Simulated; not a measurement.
# Which phonons couple to the electrons of K

K, cubic, space group Im3̄m (No. 229), with a = 5.292 Å. Computed with PBE: phonons by linear response on 6 × 6 × 6 wavevectors.

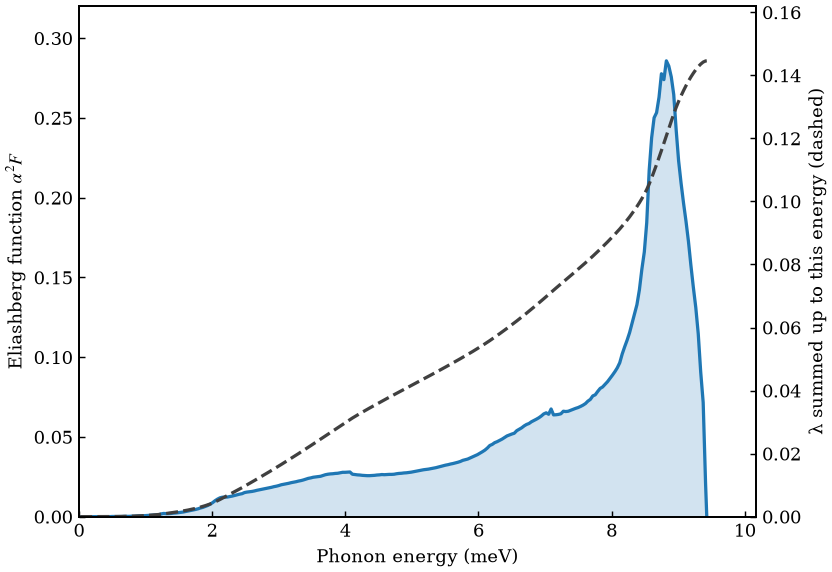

α²F counts the phonons at each energy, weighted by how strongly they scatter electrons at the Fermi level; λ is twice the integral of α²F(ω)/ω. The dashed line ends at λ = 0.14. Half of it comes from phonons under 7.2 meV, although α²F peaks at 8.8 meV: each phonon counts with one over its energy. The logarithmic mean of the phonon energies, weighted by the coupling, is 5.9 meV.

Cost of the run (DFPT phonons and electron-phonon coupling, PBE, K, 1 atom, k-mesh 12×12×12, cutoff 898 eV, q-mesh 6×6×6): 9.3 min of wall time on 16 threads of Arm Neoverse V1, shared host.
